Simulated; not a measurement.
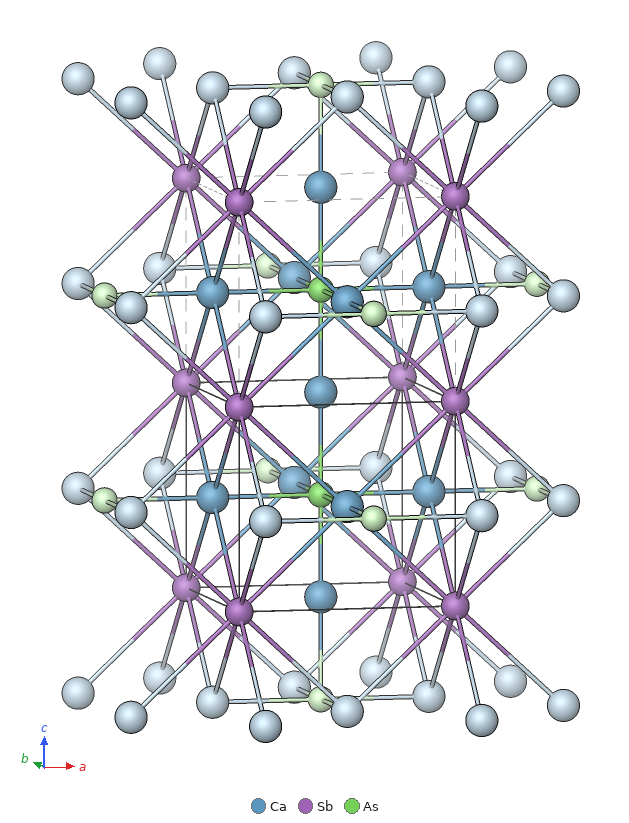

This ball-and-stick model is shown slightly off an axis. Shown are 1×1×2 repeats of the conventional unit cell, one of them outlined in solid lines. The bonded neighbours beyond the faces are included, in fainter colours. Cell: a = 5.929 Å, b = 5.929 Å, c = 5.490 Å, α = 90.00°, β = 90.00°, γ = 90.00°.

The structure is one of Ca3SbAs. The lattice is primitive tetragonal and the space group P4/mmm (No. 123). Content of the cell: 3 Ca, 1 Sb, 1 As (Z = 1). As the bonds are drawn, the neighbour counts come to Ca 2 to 6 (mean 4.7), Sb 8 and As 6.

The initial geometry was a structure listed in the Materials Project. The cell was then strained or its atoms displaced on purpose. It was run through an electronic-structure code as a DFT input.

At this level of theory the cell isn't at rest (stretched, at -5 GPa), so its distances can differ from those at equilibrium, the more so the softer the solid.

The PBEsol single point behind this (5 atoms in its input) took 15 s (wall time) on one thread (processor not recorded). The program was a development build.
